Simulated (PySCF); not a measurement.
# RhCl (triplet): changing the method

What do other methods print for RhCl (triplet)?

Program: PySCF 2.14.0. Level of theory: method and basis as typed in the scripts. These are calculated values, not measurements.

4 further runs of the same task are left out: 4 that didn't finish.

**1. Starting geometry**

RhCl (triplet): 2 atoms, charge 0, spin multiplicity 3.

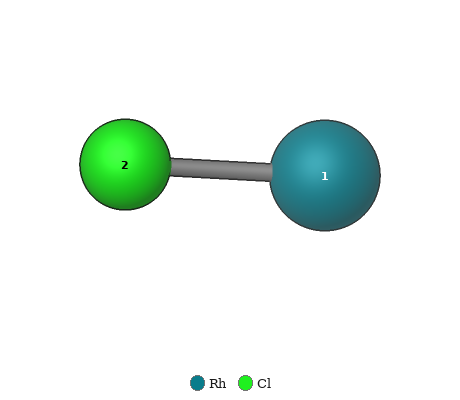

As it starts; rhodium blue, chlorine green; atoms are numbered from 1 in the order of the file.

**2. The base run**

File input.py:

```python
from pyscf import gto, dft

mol = gto.M(
    atom='Rh 0 0 0; Cl 0 0 2.145',
    basis='def2-svp',
    ecp={'Rh': 'def2-svp'},
    charge=0,
    spin=2,
    verbose=4,
)
mf = dft.UKS(mol, xc='bhandhlyp')
mf.level_shift = 0.3
mf.kernel()
mf.dip_moment()
print('orbital energies (hartree):', [e[max(0, n-3):n+3].round(4) for e, n in zip(mf.mo_energy, mol.nelec)])
```

Run with:

```bash
$ python input.py
```

Log, shortened:

```text
PySCF version 2.14.0

[INPUT] verbose = 4
[INPUT] num. atoms = 2
[INPUT] num. electrons = 34
[INPUT] charge = 0
[INPUT] spin (= nelec alpha-beta = 2S) = 2
[INPUT] symmetry False subgroup None
[INPUT] Mole.unit = angstrom
[INPUT] Symbol           X                Y                Z      unit          X                Y                Z       unit  Magmom
[INPUT]  1 Rh     0.000000000000   0.000000000000   0.000000000000 AA    0.000000000000   0.000000000000   0.000000000000 Bohr   0.0
[INPUT]  2 Cl     0.000000000000   0.000000000000   2.145000000000 AA    0.000000000000   0.000000000000   4.053462537192 Bohr   0.0

nuclear repulsion = 71.2970694433007
number of shells = 19
number of NR pGTOs = 93
number of NR cGTOs = 49
basis = def2-svp
ecp = {'Rh': 'def2-svp'}

******** <class 'pyscf.dft.uks.UKS'> ********
method = UKS
initial guess = minao
damping factor = 0
level_shift factor = 0.3
DIIS = <class 'pyscf.scf.diis.CDIIS'>
diis_start_cycle = 1
diis_space = 8
diis_damp = 0
SCF conv_tol = 1e-09
SCF conv_tol_grad = None
SCF max_cycles = 50
direct_scf = True
direct_scf_tol = 1e-13
number electrons alpha = 18  beta = 16
XC library pyscf.dft.libxc version 7.0.0
    S. Lehtola, C. Steigemann, M. J.T. Oliveira, and M. A.L. Marques.,  SoftwareX 7, 1–5 (2018)
XC functionals = bhandhlyp
    A. D. Becke.,  J. Chem. Phys. 98, 1372 (1993)
    Defined through Gaussian implementation.
radial grids:
    Treutler-Ahlrichs [JCP 102, 346 (1995); DOI:10.1063/1.469408] (M4) radial grids

becke partition: Becke, JCP 88, 2547 (1988); DOI:10.1063/1.454033
pruning grids: <function nwchem_prune>
grids dens level: 3
symmetrized grids: False
atomic radii adjust function: <function treutler_atomic_radii_adjust>
small_rho_cutoff = 0
Set gradient conv threshold to 3.16228e-05
tot grids = 41056
init E= -560.37369440393
[... the frontier-level lines of each cycle are left out ...]

cycle= 1 E= -569.698586402405  delta_E= -9.32  |g|= 1.02  |ddm|= 1.93
cycle= 2 E= -569.469898273423  delta_E= 0.229  |g|= 1.52  |ddm|= 2.11
cycle= 3 E= -570.206387176701  delta_E= -0.736  |g|= 0.683  |ddm|= 0.697
cycle= 4 E= -570.423985977413  delta_E= -0.218  |g|= 0.193  |ddm|= 0.525
cycle= 5 E= -570.448910062759  delta_E= -0.0249  |g|= 0.0632  |ddm|= 0.23
cycle= 6 E= -570.453675022285  delta_E= -0.00476  |g|= 0.026  |ddm|= 0.114
cycle= 7 E= -570.45575592932  delta_E= -0.00208  |g|= 0.0164  |ddm|= 0.0802
cycle= 8 E= -570.457004263926  delta_E= -0.00125  |g|= 0.0135  |ddm|= 0.0578
cycle= 9 E= -570.458089052434  delta_E= -0.00108  |g|= 0.0122  |ddm|= 0.0553
cycle= 10 E= -570.45934052196  delta_E= -0.00125  |g|= 0.0115  |ddm|= 0.0696
[... 17 lines of further cycles left out ...]
cycle= 28 E= -570.465984562823  delta_E= -5.7e-08  |g|= 9.29e-05  |ddm|= 0.000557
cycle= 29 E= -570.465984575912  delta_E= -1.31e-08  |g|= 7.09e-05  |ddm|= 0.000295
cycle= 30 E= -570.465984597143  delta_E= -2.12e-08  |g|= 4.11e-05  |ddm|= 0.000336
cycle= 31 E= -570.465984612725  delta_E= -1.56e-08  |g|= 3.76e-05  |ddm|= 0.000372
cycle= 32 E= -570.465984621843  delta_E= -9.12e-09  |g|= 3.39e-05  |ddm|= 0.0003
cycle= 33 E= -570.465984627224  delta_E= -5.38e-09  |g|= 2.88e-05  |ddm|= 0.000235
cycle= 34 E= -570.465984630946  delta_E= -3.72e-09  |g|= 2.8e-05  |ddm|= 0.000225
cycle= 35 E= -570.465984632994  delta_E= -2.05e-09  |g|= 2.3e-05  |ddm|= 0.000169
cycle= 36 E= -570.465984634234  delta_E= -1.24e-09  |g|= 1.29e-05  |ddm|= 9.47e-05
cycle= 37 E= -570.465984635022  delta_E= -7.88e-10  |g|= 1.26e-05  |ddm|= 0.000102
Extra cycle  E= -570.465984635362  delta_E= -3.41e-10  |g|= 7.96e-06  |ddm|= 4.06e-05
converged SCF energy = -570.465984635362  <S^2> = 2.0054958  2S+1 = 3.0036616
Dipole moment(X, Y, Z, Debye):  0.00000,  0.00000, -4.71746
orbital energies (hartree): [array([-0.317 , -0.3048, -0.2996, -0.0727,  0.0216,  0.0256]), array([-0.3209, -0.2896, -0.2895, -0.0722, -0.0442, -0.0366])]
```

It took 12 s on 1 thread, shared host.

In short: E(SCF) = -570.465985 Eh, ⟨S²⟩ = 2.005, μ = 4.72 D.

The bond length is a typed value, not an optimised one. No search for the lowest state was made; open d or f shells can end in a higher solution. The triplet is typed in the script; nothing here shows that it is the ground state.

**3. Population analysis**

Variant 1 changes step after the SCF: none → analyze.

Edit input.py of step 2 so:

```diff
@@ -13,2 +13,3 @@
 mf.kernel()
+mf.mulliken_pop()
 mf.dip_moment()
```

Run with:

```bash
$ python input.py
```

Log:

```text
PySCF version 2.14.0

[INPUT] verbose = 4
[INPUT] num. atoms = 2
[INPUT] num. electrons = 34
[INPUT] charge = 0
[INPUT] spin (= nelec alpha-beta = 2S) = 2
[INPUT] symmetry False subgroup None
[INPUT] Mole.unit = angstrom
[INPUT] Symbol           X                Y                Z      unit          X                Y                Z       unit  Magmom
[INPUT]  1 Rh     0.000000000000   0.000000000000   0.000000000000 AA    0.000000000000   0.000000000000   0.000000000000 Bohr   0.0
[INPUT]  2 Cl     0.000000000000   0.000000000000   2.145000000000 AA    0.000000000000   0.000000000000   4.053462537192 Bohr   0.0

nuclear repulsion = 71.2970694433007
number of shells = 19
number of NR pGTOs = 93
number of NR cGTOs = 49
basis = def2-svp
ecp = {'Rh': 'def2-svp'}

******** <class 'pyscf.dft.uks.UKS'> ********
method = UKS
initial guess = minao
damping factor = 0
level_shift factor = 0.3
DIIS = <class 'pyscf.scf.diis.CDIIS'>
diis_start_cycle = 1
diis_space = 8
diis_damp = 0
SCF conv_tol = 1e-09
SCF conv_tol_grad = None
SCF max_cycles = 50
direct_scf = True
direct_scf_tol = 1e-13
number electrons alpha = 18  beta = 16
XC library pyscf.dft.libxc version 7.0.0
    S. Lehtola, C. Steigemann, M. J.T. Oliveira, and M. A.L. Marques.,  SoftwareX 7, 1–5 (2018)
XC functionals = bhandhlyp
    A. D. Becke.,  J. Chem. Phys. 98, 1372 (1993)
    Defined through Gaussian implementation.
radial grids:
    Treutler-Ahlrichs [JCP 102, 346 (1995); DOI:10.1063/1.469408] (M4) radial grids

becke partition: Becke, JCP 88, 2547 (1988); DOI:10.1063/1.454033
pruning grids: <function nwchem_prune>
grids dens level: 3
symmetrized grids: False
atomic radii adjust function: <function treutler_atomic_radii_adjust>
small_rho_cutoff = 0
Set gradient conv threshold to 3.16228e-05
tot grids = 41056
init E= -560.37369440393
[... the frontier-level lines of each cycle are left out ...]

cycle= 1 E= -569.698586402405  delta_E= -9.32  |g|= 1.02  |ddm|= 1.93
cycle= 2 E= -569.469898273423  delta_E= 0.229  |g|= 1.52  |ddm|= 2.11
cycle= 3 E= -570.206387176701  delta_E= -0.736  |g|= 0.683  |ddm|= 0.697
cycle= 4 E= -570.423985977413  delta_E= -0.218  |g|= 0.193  |ddm|= 0.525
cycle= 5 E= -570.448910062759  delta_E= -0.0249  |g|= 0.0632  |ddm|= 0.23
cycle= 6 E= -570.453675022285  delta_E= -0.00476  |g|= 0.026  |ddm|= 0.114
cycle= 7 E= -570.45575592932  delta_E= -0.00208  |g|= 0.0164  |ddm|= 0.0802
cycle= 8 E= -570.457004263926  delta_E= -0.00125  |g|= 0.0135  |ddm|= 0.0578
cycle= 9 E= -570.458089052434  delta_E= -0.00108  |g|= 0.0122  |ddm|= 0.0553
cycle= 10 E= -570.45934052196  delta_E= -0.00125  |g|= 0.0115  |ddm|= 0.0696
[... 17 lines of further cycles left out ...]
cycle= 28 E= -570.465984562823  delta_E= -5.7e-08  |g|= 9.29e-05  |ddm|= 0.000557
cycle= 29 E= -570.465984575912  delta_E= -1.31e-08  |g|= 7.09e-05  |ddm|= 0.000295
cycle= 30 E= -570.465984597143  delta_E= -2.12e-08  |g|= 4.11e-05  |ddm|= 0.000336
cycle= 31 E= -570.465984612725  delta_E= -1.56e-08  |g|= 3.76e-05  |ddm|= 0.000372
cycle= 32 E= -570.465984621843  delta_E= -9.12e-09  |g|= 3.39e-05  |ddm|= 0.0003
cycle= 33 E= -570.465984627224  delta_E= -5.38e-09  |g|= 2.88e-05  |ddm|= 0.000235
cycle= 34 E= -570.465984630946  delta_E= -3.72e-09  |g|= 2.8e-05  |ddm|= 0.000225
cycle= 35 E= -570.465984632994  delta_E= -2.05e-09  |g|= 2.3e-05  |ddm|= 0.000169
cycle= 36 E= -570.465984634234  delta_E= -1.24e-09  |g|= 1.29e-05  |ddm|= 9.47e-05
cycle= 37 E= -570.465984635022  delta_E= -7.88e-10  |g|= 1.26e-05  |ddm|= 0.000102
Extra cycle  E= -570.465984635362  delta_E= -3.41e-10  |g|= 7.96e-06  |ddm|= 4.06e-05
converged SCF energy = -570.465984635362  <S^2> = 2.0054958  2S+1 = 3.0036616
 ** Mulliken pop       alpha | beta **
pop of  0 Rh 4s       -0.22780 | -0.22659
pop of  0 Rh 5s        0.77962 | 0.78020
pop of  0 Rh 6s        0.44739 | 0.44372
pop of  0 Rh 7s        0.21284 | 0.14623
pop of  0 Rh 8s        0.02423 | 0.01696
pop of  0 Rh 4px       0.99239 | 0.99063
pop of  0 Rh 4py       0.99133 | 0.99364
pop of  0 Rh 4pz       0.99486 | 0.99337
pop of  0 Rh 5px       0.02091 | 0.02055
pop of  0 Rh 5py       0.02390 | 0.01915
pop of  0 Rh 5pz       0.03090 | 0.02934
pop of  0 Rh 6px       0.02590 | 0.01936
pop of  0 Rh 6py       0.02928 | 0.03016
pop of  0 Rh 6pz       0.00534 | 0.00555
pop of  0 Rh 4dxy      0.89966 | 0.88371
pop of  0 Rh 4dyz      0.90218 | 0.88828
pop of  0 Rh 4dz^2     0.84260 | 0.51892
pop of  0 Rh 4dxz      0.91571 | 0.06333
pop of  0 Rh 4dx2-y2    0.90705 | 0.37904
pop of  0 Rh 5dxy      0.10013 | 0.11383
pop of  0 Rh 5dyz      0.09838 | 0.10926
pop of  0 Rh 5dz^2     0.08658 | 0.06501
pop of  0 Rh 5dxz      0.08507 | 0.04653
pop of  0 Rh 5dx2-y2    0.09265 | 0.05333
pop of  0 Rh 4f-3      0.00002 | 0.00006
pop of  0 Rh 4f-2      0.00002 | 0.00002
pop of  0 Rh 4f-1      0.00026 | 0.00037
pop of  0 Rh 4f+0      0.00062 | 0.00063
pop of  0 Rh 4f+1      0.00031 | 0.00028
pop of  0 Rh 4f+2      0.00003 | 0.00016
pop of  0 Rh 4f+3      0.00000 | 0.00002
pop of  1 Cl 1s        0.99972 | 0.99972
pop of  1 Cl 2s        0.99359 | 0.99357
pop of  1 Cl 3s        0.62359 | 0.62127
pop of  1 Cl 4s        0.35679 | 0.35721
pop of  1 Cl 2px       0.98979 | 0.98873
pop of  1 Cl 2py       0.98974 | 0.98976
pop of  1 Cl 2pz       0.98839 | 0.98845
pop of  1 Cl 3px       0.37921 | 0.33437
pop of  1 Cl 3py       0.37506 | 0.37572
pop of  1 Cl 3pz       0.32973 | 0.33240
pop of  1 Cl 4px       0.58757 | 0.53488
pop of  1 Cl 4py       0.58647 | 0.58894
pop of  1 Cl 4pz       0.50507 | 0.49796
pop of  1 Cl 3dxy      0.00019 | 0.00023
pop of  1 Cl 3dyz      0.00340 | 0.00371
pop of  1 Cl 3dz^2     0.00603 | 0.00562
pop of  1 Cl 3dxz      0.00314 | 0.00229
pop of  1 Cl 3dx2-y2    0.00018 | 0.00013
In total            18.00000 | 16.00000
 ** Mulliken atomic charges   ( Nelec_alpha | Nelec_beta ) **
charge of  0Rh =      0.33258  (     9.28236      7.38506 )
charge of  1Cl =     -0.33258  (     8.71764      8.61494 )
Dipole moment(X, Y, Z, Debye):  0.00000,  0.00000, -4.71746
orbital energies (hartree): [array([-0.317 , -0.3048, -0.2996, -0.0727,  0.0216,  0.0256]), array([-0.3209, -0.2896, -0.2895, -0.0722, -0.0442, -0.0366])]
```

Run time: 12 s. Hardware: 1 thread, shared host.

This run: E(SCF) = -570.465985 Eh (no change), ⟨S²⟩ = 2.005, μ = 4.72 D.

[end of part 1 of 2]
